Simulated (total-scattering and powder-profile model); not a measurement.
# Pair distribution function of CaFe₂O₄

CaFe₂O₄ (space group Pnma, No. 62), with a = 9.243 Å, b = 3.026 Å and c = 10.723 Å (computed by DFT). G(r) = 4πr(ρ(r) − ρ₀) was simulated for X-rays from the atoms' positions and thermal motion, cut at Q = 25 Å⁻¹ as a measurement would be.

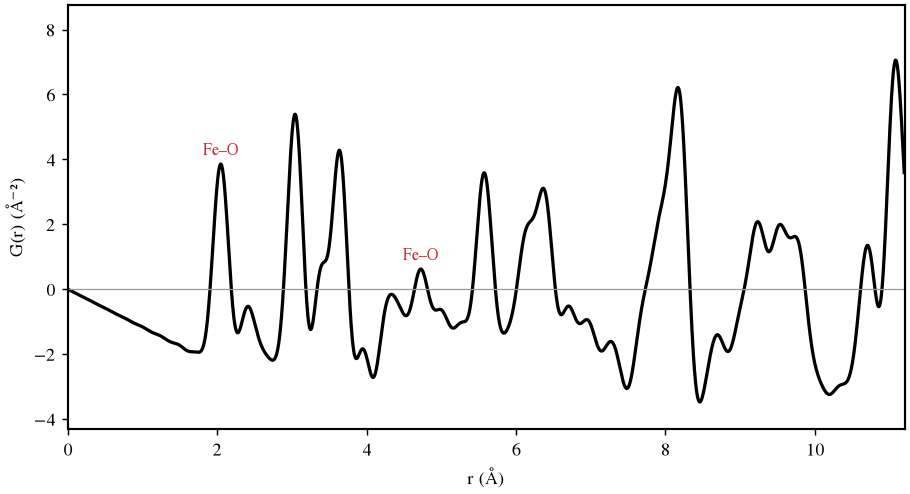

The first peak, at 2.05 Å, comes from Fe–O pairs: in the structure Fe has on average six O neighbours at 1.97 to 2.09 Å. Ca–O pairs at 2.36 to 2.57 Å lie under the same peak or beside it. Next come O–O pairs at 2.66 to 3.03 Å, Ca–Fe pairs at 2.98 to 3.04 Å, Ca–Ca pairs at 3.03 Å and Fe–Fe pairs at 3.03 to 3.08 Å. Below the first distance there are no pairs, so G(r) falls along −4πρ₀r, here with ρ₀ = 0.093 atoms/Å³; the ripples on that line and between the peaks come from the cut at Q = 25 Å⁻¹. With X-rays a pair counts by the product of its electrons: Fe–Fe weighs 11 times as much as O–O.

| pair | distance (Å) | neighbours per first atom |
| --- | --- | --- |
| Fe–O | 1.97 to 2.09 | 6 |
| Ca–O | 2.36 to 2.57 | 8 |
| O–O | 2.66 to 3.03 | 9.5 |
| Ca–Fe | 2.98 to 3.04 | 2 |
| Ca–Ca | 3.03 | 2 |
| Fe–Fe | 3.03 to 3.08 | 4 |
| O–O | 3.17 | 1 |
